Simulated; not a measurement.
# ZnFe₃C: which moments are parallel?

ZnFe₃C (space group Pm3̄m, No. 221). Collinear spins, PBEsol. Red arrows stand for moments up, blue ones for moments down; the arrows' direction in space is only a way to draw them. Other atoms are drawn small. Thin lines mark a cell that repeats in the calculation.

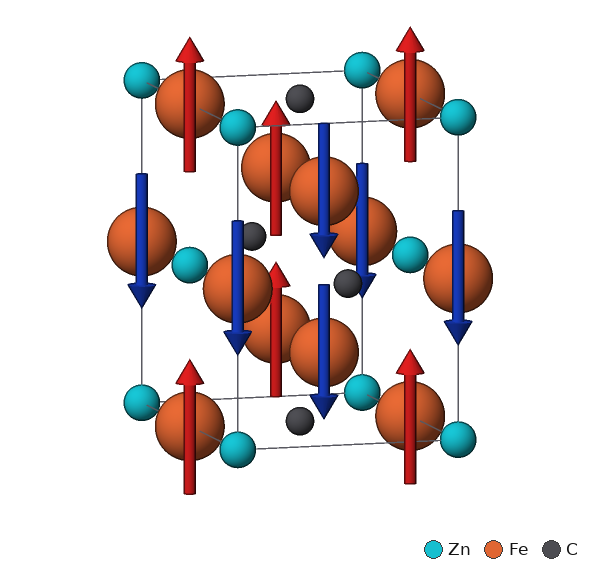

The Fe atoms carry 1.18 to 1.56 μB each, as the program attributes them to the atoms. Counted once each, as many moments point up as down, so the order is antiferromagnetic; the picture shows some atoms more than once. Seen from any one Fe atom, of the 8 Fe at 2.67 Å, 4 are parallel and 4 antiparallel; of the 6 Fe at 3.77 Å, 2 are parallel and 4 antiparallel; of the 16 Fe at 4.62 Å, 8 are parallel and 8 antiparallel. Whether this order is the lowest in energy takes runs of other orders to tell.

Measured cost: 73 s on 4 threads of Arm Neoverse V1, shared host (SCF, PBEsol, spin-polarised, ZnFe3C, 10 atoms, k-mesh 10×5×10, cutoff 420 eV).
